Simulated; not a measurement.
Geometry relaxation of C3H4F (charge +1) (part 1 of 2)

The run: geometry relaxation of C3H4F, charge +1. Method and program: RKS PBE-D4/def2-SVP.

Figures and captions count atoms from 1; the log counts them from 0 in places.

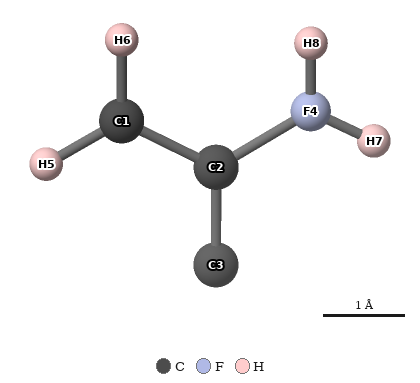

**Figure 1.** The input geometry (ball-and-stick view, seen at a tilt; atoms are numbered from 1 in the order of the input).

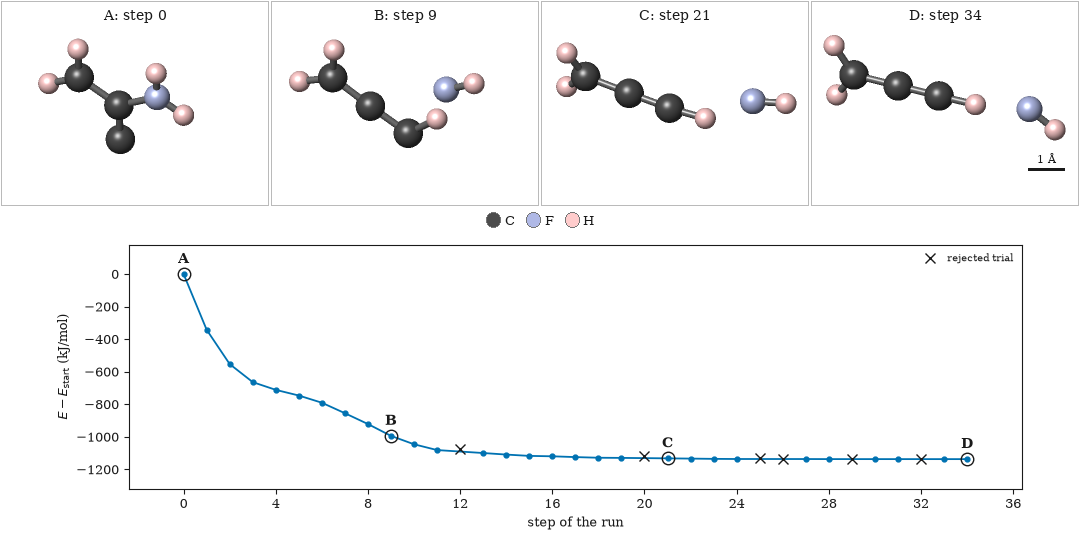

**Figure 2.** Frames of the relaxation (ball-and-stick view, seen at a tilt) above the curves, on which the letters mark them (the first geometry is step 0 here and step 1 in the log).

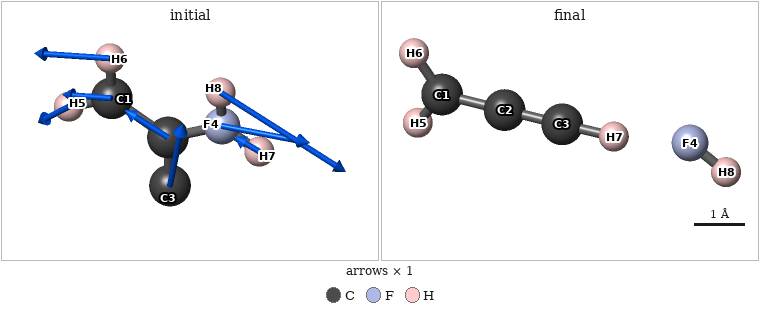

**Figure 3.** Before (left) and after (right) the relaxation, at one scale (ball-and-stick view, seen at a tilt). The blue arrows give the displacements, at true length. The energy falls by 1136.4 kJ/mol in 34 geometry steps. The largest force component goes from 14 to 0.00082 eV/Å. The line search rejected the trial steps at points 12, 20, 25, 26, 29, 32 (counted from 0) and went back. The atom that moves furthest after the best rigid fit is H8 (2.98 Å). By element the largest moves are H 2.98 Å, F 1.92 Å, C 1.80 Å. Among the contacts that change: C2–F4 1.376 → 4.044 Å, C3–H7 2.522 → 1.117 Å, F4–H7 0.910 → 1.695 Å, C2–C3 1.307 → 1.251 Å. New bonds form: C3–H7 (2.52 → 1.12 Å). Bonds break: C2–F4 (1.38 → 4.04 Å), F4–H7 (0.91 → 1.70 Å). Among the angles that change: C1–C2–C3 119.9° → 179.9°. (Atoms are counted from 1 in the order of the input.)

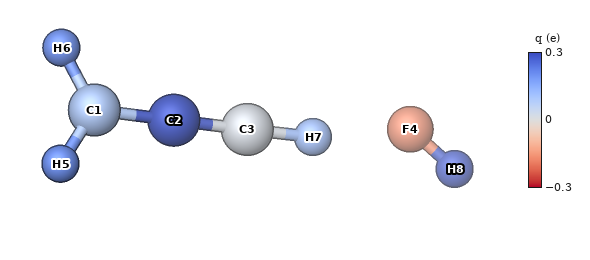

**Figure 4.** Mulliken charges, as the colour of each atom (ball-and-stick view, seen at a tilt; atoms are numbered from 1 in the order of the input). By element: C +0.01 to +0.28, F −0.17 and H +0.12 to +0.28 e.

The input that produced these results follows, with the program's output.

**Input file**
```yaml
crystal:
  periodic: [false, false, false]
  atoms:
    - {symbol: C, position_ang: [-0.812815, 0.768607, 0.455992]}
    - {symbol: C, position_ang: [-0.304606, -0.327803, -0.201209]}
    - {symbol: C, position_ang: [-1.116279, -1.201156, -0.737561]}
    - {symbol: F, position_ang: [1.056051, -0.506900, -0.295247]}
    - {symbol: H, position_ang: [-1.885921, 0.924797, 0.538803]}
    - {symbol: H, position_ang: [-0.140613, 1.493824, 0.901516]}
    - {symbol: H, position_ang: [1.405465, -1.227502, -0.727384]}
    - {symbol: H, position_ang: [1.621969, 0.100263, 0.077834]}
basis:
  gaussian: {orbitals: def2-SVP}
total_charge: 1
hamiltonian: {xc: pbe, dispersion: d4}
relax: {f_tol: 0.03, max_steps: 250}
```

Launched with:
```bash
dft run in.yaml --threads 2 --pin off --events-out ev --progress --plain --max-ram 4352MiB
```

**Output**
```
Functional definition: PBE
  name "PBE"
  cite "Perdew, Burke & Ernzerhof, Phys. Rev. Lett. 77, 3865 (1996) doi:10.1103/PhysRevLett.77.3865"
  parent pbe
  parameter kappa = 0.804
  parameter beta = 0.06672455060314922
  exchange = pbe_x(kappa = kappa, mu = beta*pi^2/3)
  correlation = pbe_c(beta = beta)
854 factors; their error is unknown
mean field evaluation 1: about -5844.5159 eV, gradient 6.9e1 eV
mean field evaluation 2: about -5745.3623 eV, gradient 1.4e2 eV
mean field evaluation 4: about -5851.2406 eV, gradient 3.8e1 eV
mean field evaluation 8: about -5853.7360 eV, gradient 3.8e1 eV
mean field evaluation 16: about -5858.2448 eV, gradient 1.7e-5 eV
mean field -5858.24482139 eV, -215.2865263250 hartree, gradient 1.7e-5 eV, S^2 0.000000; 2 other end points of the search recorded, 0 dependent functions left out
the calculation of the forces begins
reference -5858.24484745 eV, -215.2865272827 hartree; 15, 15 occupied and 61, 61 virtual orbitals, 854 factors
relax step   1: F+E_penalty+E_count = -5858.34265808 eV  Δ(F+E_penalty+E_count) = +0.000e0 eV  max|allowed force component| = 1.422e1 eV/Å  Δτ_max = 0.0000 Å  (93 SCF iters, accepted)
these checks for a lower state are left out or cut short: starts, cluster_reference, orbital_swaps, neighbouring_geometries, increment
854 factors; their error is unknown
mean field evaluation 32: about -5861.7929 eV, gradient 7.2e-5 eV
mean field -5861.79288315 eV, -215.4169151899 hartree, gradient 1.1e-5 eV, S^2 0.000000; 0 other end points of the search recorded, 0 dependent functions left out
[... from here on the field's lines of each further geometry are left out, up to the last ...]
relax step   2: F+E_penalty+E_count = -5861.88803276 eV  Δ(F+E_penalty+E_count) = -3.545e0 eV  max|allowed force component| = 1.007e1 eV/Å  Δτ_max = 0.1950 Å  (40 SCF iters, accepted)
relax step   3: F+E_penalty+E_count = -5864.07188814 eV  Δ(F+E_penalty+E_count) = -2.184e0 eV  max|allowed force component| = 5.296e0 eV/Å  Δτ_max = 0.1938 Å  (40 SCF iters, accepted)
relax step   4: F+E_penalty+E_count = -5865.21967510 eV  Δ(F+E_penalty+E_count) = -1.148e0 eV  max|allowed force component| = 2.047e0 eV/Å  Δτ_max = 0.1953 Å  (39 SCF iters, accepted)
relax step   5: F+E_penalty+E_count = -5865.71208426 eV  Δ(F+E_penalty+E_count) = -4.924e-1 eV  max|allowed force component| = 1.384e0 eV/Å  Δτ_max = 0.1948 Å  (37 SCF iters, accepted)
relax step   6: F+E_penalty+E_count = -5866.07308980 eV  Δ(F+E_penalty+E_count) = -3.610e-1 eV  max|allowed force component| = 1.992e0 eV/Å  Δτ_max = 0.1949 Å  (38 SCF iters, accepted)
relax step   7: F+E_penalty+E_count = -5866.53140315 eV  Δ(F+E_penalty+E_count) = -4.583e-1 eV  max|allowed force component| = 2.371e0 eV/Å  Δτ_max = 0.1953 Å  (37 SCF iters, accepted)
relax step   8: F+E_penalty+E_count = -5867.19883134 eV  Δ(F+E_penalty+E_count) = -6.674e-1 eV  max|allowed force component| = 2.961e0 eV/Å  Δτ_max = 0.1947 Å  (37 SCF iters, accepted)
relax step   9: F+E_penalty+E_count = -5867.88850318 eV  Δ(F+E_penalty+E_count) = -6.897e-1 eV  max|allowed force component| = 3.314e0 eV/Å  Δτ_max = 0.1927 Å  (37 SCF iters, accepted)
relax step  10: F+E_penalty+E_count = -5868.64191009 eV  Δ(F+E_penalty+E_count) = -7.534e-1 eV  max|allowed force component| = 3.841e0 eV/Å  Δτ_max = 0.1972 Å  (36 SCF iters, accepted)
relax step  11: F+E_penalty+E_count = -5869.17638228 eV  Δ(F+E_penalty+E_count) = -5.345e-1 eV  max|allowed force component| = 2.081e0 eV/Å  Δτ_max = 0.2000 Å  (35 SCF iters, accepted)
relax step  12: F+E_penalty+E_count = -5869.54472027 eV  Δ(F+E_penalty+E_count) = -3.683e-1 eV  max|allowed force component| = 2.134e0 eV/Å  Δτ_max = 0.1948 Å  (36 SCF iters, accepted)
relax step  13: F+E_penalty+E_count = -5869.46796512 eV  Δ(F+E_penalty+E_count) = +7.676e-2 eV  max|allowed force component| = 3.994e0 eV/Å  Δτ_max = 0.1969 Å  (35 SCF iters, rejected (line search))
relax step  14: F+E_penalty+E_count = -5869.73267255 eV  Δ(F+E_penalty+E_count) = -1.880e-1 eV  max|allowed force component| = 6.271e-1 eV/Å  Δτ_max = 0.0951 Å  (31 SCF iters, accepted)
relax step  15: F+E_penalty+E_count = -5869.83120403 eV  Δ(F+E_penalty+E_count) = -9.853e-2 eV  max|allowed force component| = 5.139e-1 eV/Å  Δτ_max = 0.0973 Å  (29 SCF iters, accepted)
relax step  16: F+E_penalty+E_count = -5869.91508428 eV  Δ(F+E_penalty+E_count) = -8.388e-2 eV  max|allowed force component| = 3.038e-1 eV/Å  Δτ_max = 0.1500 Å  (29 SCF iters, accepted)
relax step  17: F+E_penalty+E_count = -5869.94142691 eV  Δ(F+E_penalty+E_count) = -2.634e-2 eV  max|allowed force component| = 2.364e-1 eV/Å  Δτ_max = 0.0896 Å  (29 SCF iters, accepted)
relax step  18: F+E_penalty+E_count = -5869.99121094 eV  Δ(F+E_penalty+E_count) = -4.978e-2 eV  max|allowed force component| = 2.283e-1 eV/Å  Δτ_max = 0.1935 Å  (29 SCF iters, accepted)
relax step  19: F+E_penalty+E_count = -5870.03308913 eV  Δ(F+E_penalty+E_count) = -4.188e-2 eV  max|allowed force component| = 2.533e-1 eV/Å  Δτ_max = 0.2000 Å  (29 SCF iters, accepted)
relax step  20: F+E_penalty+E_count = -5870.04262257 eV  Δ(F+E_penalty+E_count) = -9.533e-3 eV  max|allowed force component| = 7.534e-1 eV/Å  Δτ_max = 0.1974 Å  (29 SCF iters, accepted)
relax step  21: F+E_penalty+E_count = -5869.92796392 eV  Δ(F+E_penalty+E_count) = +1.147e-1 eV  max|allowed force component| = 1.360e0 eV/Å  Δτ_max = 0.1952 Å  (36 SCF iters, rejected (line search))
relax step  22: F+E_penalty+E_count = -5870.07219880 eV  Δ(F+E_penalty+E_count) = -2.958e-2 eV  max|allowed force component| = 2.992e-1 eV/Å  Δτ_max = 0.0966 Å  (28 SCF iters, accepted)
relax step  23: F+E_penalty+E_count = -5870.08719687 eV  Δ(F+E_penalty+E_count) = -1.500e-2 eV  max|allowed force component| = 1.901e-1 eV/Å  Δτ_max = 0.1000 Å  (29 SCF iters, accepted)
relax step  24: F+E_penalty+E_count = -5870.10433031 eV  Δ(F+E_penalty+E_count) = -1.713e-2 eV  max|allowed force component| = 7.954e-2 eV/Å  Δτ_max = 0.1500 Å  (29 SCF iters, accepted)
relax step  25: F+E_penalty+E_count = -5870.11318798 eV  Δ(F+E_penalty+E_count) = -8.858e-3 eV  max|allowed force component| = 1.906e-1 eV/Å  Δτ_max = 0.1476 Å  (30 SCF iters, accepted)
relax step  26: F+E_penalty+E_count = -5870.06502490 eV  Δ(F+E_penalty+E_count) = +4.816e-2 eV  max|allowed force component| = 1.847e0 eV/Å  Δτ_max = 0.0956 Å  (30 SCF iters, rejected (line search))
relax step  27: F+E_penalty+E_count = -5870.10632146 eV  Δ(F+E_penalty+E_count) = +6.867e-3 eV  max|allowed force component| = 3.337e-1 eV/Å  Δτ_max = 0.0469 Å  (30 SCF iters, rejected (line search))
relax step  28: F+E_penalty+E_count = -5870.11567544 eV  Δ(F+E_penalty+E_count) = -2.487e-3 eV  max|allowed force component| = 7.299e-2 eV/Å  Δτ_max = 0.0228 Å  (31 SCF iters, accepted)
relax step  29: F+E_penalty+E_count = -5870.11937850 eV  Δ(F+E_penalty+E_count) = -3.703e-3 eV  max|allowed force component| = 3.838e-2 eV/Å  Δτ_max = 0.1000 Å  (29 SCF iters, accepted)
relax step  30: F+E_penalty+E_count = -5870.11837115 eV  Δ(F+E_penalty+E_count) = +1.007e-3 eV  max|allowed force component| = 2.461e-1 eV/Å  Δτ_max = 0.0951 Å  (29 SCF iters, rejected (line search))
relax step  31: F+E_penalty+E_count = -5870.12009121 eV  Δ(F+E_penalty+E_count) = -7.127e-4 eV  max|allowed force component| = 3.275e-2 eV/Å  Δτ_max = 0.0351 Å  (31 SCF iters, accepted)
relax step  32: F+E_penalty+E_count = -5870.12026143 eV  Δ(F+E_penalty+E_count) = -1.702e-4 eV  max|allowed force component| = 7.711e-2 eV/Å  Δτ_max = 0.0623 Å  (30 SCF iters, accepted)
relax step  33: F+E_penalty+E_count = -5870.12017753 eV  Δ(F+E_penalty+E_count) = +8.390e-5 eV  max|allowed force component| = 7.301e-2 eV/Å  Δτ_max = 0.0150 Å  (31 SCF iters, rejected (line search))
relax step  34: F+E_penalty+E_count = -5870.12051030 eV  Δ(F+E_penalty+E_count) = -2.489e-4 eV  max|allowed force component| = 3.350e-2 eV/Å  Δτ_max = 0.0075 Å  (32 SCF iters, accepted)
the calculation of the forces begins
reference -5870.04957583 eV, -215.7203430493 hartree; 15, 15 occupied and 61, 61 virtual orbitals, 854 factors
relax step  35: F+E_penalty+E_count = -5870.12058545 eV  Δ(F+E_penalty+E_count) = -7.515e-5 eV  max|allowed force component| = 8.176e-4 eV/Å  Δτ_max = 0.0097 Å  (31 SCF iters, accepted)
854 factors; their error is unknown
mean field evaluation 288: about -5870.0845 eV, gradient 4.3e-1 eV
mean field -5870.04954834 eV, -215.7203420390 hartree, gradient 2.1e-5 eV, S^2 0.000000; 1 other end points of the search recorded, 0 dependent functions left out
the calculation of the forces begins
reference -5870.04957583 eV, -215.7203430493 hartree; 15, 15 occupied and 61, 61 virtual orbitals, 854 factors
Total energy: -5870.12061294 eV, -215.7229536149 hartree
Atom 0 at    -1.946961     0.999001     0.633573 Å, force    -0.000629     0.000484     0.000149 eV/Å
Atom 1 at    -0.799990     0.394169     0.246901 Å, force     0.000818    -0.000451    -0.000275 eV/Å
Atom 2 at     0.261651    -0.163130    -0.108958 Å, force    -0.000384     0.000729    -0.000533 eV/Å
Atom 3 at     2.793318    -1.228257    -0.654934 Å, force     0.000031    -0.000532    -0.000145 eV/Å
Atom 4 at    -2.900557     0.805976     0.100479 Å, force    -0.000067    -0.000102     0.000349 eV/Å
Atom 5 at    -1.957225     1.701267     1.492467 Å, force     0.000155    -0.000182     0.000168 eV/Å
Atom 6 at     1.215982    -0.654122    -0.418191 Å, force    -0.000241    -0.000286    -0.000408 eV/Å
Atom 7 at     3.157032    -1.830774    -1.278593 Å, force     0.000317     0.000341     0.000696 eV/Å
Dipole moment:    -0.809456     0.201628     0.002832 e Å
```

**Trajectory as extended XYZ (Å, eV, eV/Å), 35 frames, from step=1 to step=35**
```
8
Properties=species:S:1:pos:R:3:forces:R:3 step=1 energy=-5858.34266
C    -0.8128    0.7686    0.4560    1.8996  -0.4799  -0.2705
C    -0.3046   -0.3278   -0.2012  -14.2193   3.7271   2.1037
C    -1.1163   -1.2012   -0.7376   -1.0458  -2.8527  -1.7342
F     1.0561   -0.5069   -0.2952    5.0256   0.7643   0.5145
H    -1.8859    0.9248    0.5388   -0.5459  -0.0192  -0.0183
H    -0.1406    1.4938    0.9015    0.0072   0.9637   0.5842
H     1.4055   -1.2275   -0.7274    2.9720  -7.1334  -4.2825
H     1.6220    0.1003    0.0778    5.9065   5.0301   3.1032
8
Properties=species:S:1:pos:R:3:forces:R:3 step=2 energy=-5861.88803
C    -0.8631    0.8009    0.4749    1.1040  -0.0745  -0.0308
C    -0.4089   -0.3076   -0.1900  -10.0667   1.1941   0.6155
C    -1.1898   -1.2405   -0.7618    0.7889  -0.5380  -0.3160
F     1.1419   -0.5217   -0.3034    5.6530   0.2234   0.1934
H    -1.9473    0.9559    0.5564   -0.1927   0.0407   0.0208
H    -0.2098    1.5583    0.9405   -0.1009   0.2049   0.1232
H     1.4857   -1.3465   -0.7984    0.6538  -2.0030  -1.2035
H     1.8146    0.1252    0.0945    2.1607   0.9523   0.5974
8
Properties=species:S:1:pos:R:3:forces:R:3 step=3 energy=-5864.07189
C    -0.9275    0.8308    0.4926    0.5418   0.2933   0.1810
C    -0.5868   -0.2895   -0.1811   -5.2956  -0.4582  -0.3311
C    -1.2365   -1.2925   -0.7936    1.1792   0.3052   0.1965
F     1.2655   -0.5158   -0.2986    4.0633  -0.0507   0.0116
H    -2.0046    1.0043    0.5847   -0.3182   0.2958   0.1758
H    -0.2374    1.5713    0.9482   -0.1595  -0.0785  -0.0482
H     1.5421   -1.4022   -0.8313   -0.2285   0.4833   0.2900
H     2.0083    0.1178    0.0919    0.2175  -0.7903  -0.4756
8
Properties=species:S:1:pos:R:3:forces:R:3 step=4 energy=-5865.21968
C    -0.9998    0.8568    0.5070    0.1229  -0.0269  -0.0108
C    -0.7819   -0.2814   -0.1783   -2.0471  -0.8223  -0.5186
C    -1.2423   -1.3526   -0.8299    1.1093   0.7249   0.4488
F     1.4170   -0.5012   -0.2883    1.8670  -0.1509  -0.0717
H    -2.0662    1.0757    0.6274   -0.3268   0.4498   0.2671
H    -0.2565    1.5605    0.9417   -0.1650  -0.2029  -0.1264
H     1.5603   -1.4064   -0.8335   -0.3179   1.0668   0.6415
H     2.1927    0.0728    0.0665   -0.2424  -1.0385  -0.6300
8
Properties=species:S:1:pos:R:3:forces:R:3 step=5 energy=-5865.71208
C    -1.0693    0.8714    0.5160   -0.2207  -0.2621  -0.1693
C    -0.8981   -0.2726   -0.1742   -0.9483  -1.2101  -0.7372
C    -1.1668   -1.3960   -0.8556    1.0812   1.3841   0.8468
F     1.5177   -0.4744   -0.2710    0.9108  -0.1660  -0.0908
H    -2.1273    1.1397    0.6653   -0.1473   0.3579   0.2177
H    -0.2920    1.5474    0.9329   -0.1191  -0.2131  -0.1275
H     1.4970   -1.3808   -0.8187   -0.3673   0.8989   0.5394
H     2.3620   -0.0105    0.0180   -0.1894  -0.7896  -0.4790
8
Properties=species:S:1:pos:R:3:forces:R:3 step=6 energy=-5866.07309
C    -1.1328    0.8783    0.5180   -0.3106  -0.2852  -0.1629
C    -0.9477   -0.2640   -0.1698   -0.5031  -1.7030  -1.0354
C    -1.0498   -1.4158   -0.8659    1.0862   1.9925   1.2124
F     1.5842   -0.4403   -0.2498    1.0912  -0.0014   0.0105
H    -2.1830    1.1814    0.6904   -0.0355   0.1891   0.1101
H    -0.3374    1.5356    0.9262   -0.0697  -0.1559  -0.1003
H     1.3744   -1.3368   -0.7934   -0.6210   0.6981   0.4159
H     2.5154   -0.1142   -0.0431   -0.6375  -0.7342  -0.4502
8
Properties=species:S:1:pos:R:3:forces:R:3 step=7 energy=-5866.53140
C    -1.1884    0.8772    0.5222   -0.0284  -0.2407  -0.2091
C    -0.9471   -0.2551   -0.1638   -0.2802  -1.9817  -1.1812
C    -0.8914   -1.4122   -0.8636    1.2618   2.3707   1.4486
F     1.6337   -0.4085   -0.2301    2.1462   0.2068   0.1476
H    -2.2320    1.1951    0.6964   -0.1366   0.0616   0.0566
H    -0.3872    1.5343    0.9220   -0.0891  -0.1375  -0.0619
H     1.1934   -1.2733   -0.7566   -1.1808   0.3994   0.2270
H     2.6423   -0.2334   -0.1138   -1.6929  -0.6786  -0.4275
8
Properties=species:S:1:pos:R:3:forces:R:3 step=8 energy=-5867.19883
C    -1.2345    0.8871    0.5143    0.0996  -0.3511  -0.0894
C    -0.9270   -0.2383   -0.1557   -0.0640  -1.9906  -1.2289
C    -0.7230   -1.3843   -0.8410    1.4982   2.6157   1.5765
F     1.6933   -0.4045   -0.2270    2.9612   0.4514   0.3027
H    -2.2856    1.1762    0.6898   -0.1738   0.0478  -0.0113
H    -0.4458    1.5471    0.9356   -0.0952  -0.0798  -0.0952
H     1.0210   -1.1949   -0.7114   -1.9859  -0.2820  -0.1822
H     2.7249   -0.3643   -0.1919   -2.2400  -0.4115  -0.2723
8
Properties=species:S:1:pos:R:3:forces:R:3 step=9 energy=-5867.88850
C    -1.3076    0.8801    0.5673    0.1059   0.1030  -0.6184
C    -0.9121   -0.2053   -0.1207    0.0632  -1.8124  -0.9545
C    -0.5679   -1.3001   -0.8079    1.5171   2.4293   1.6059
F     1.7880   -0.4455   -0.2506    3.3139   0.4929   0.3426
H    -2.3752    1.1623    0.6561   -0.0761  -0.1092   0.1516
H    -0.5485    1.6063    0.9406   -0.1544  -0.2273   0.1183
H     0.9417   -1.1585   -0.6910   -2.5326  -0.7703  -0.5560
H     2.8049   -0.5151   -0.2811   -2.2369  -0.1059  -0.0896
```

The run behind this (8 atoms in its input) took 28 s of wall time on 2 threads of Arm Neoverse V2. The host was shared with other jobs. The program was a development build.
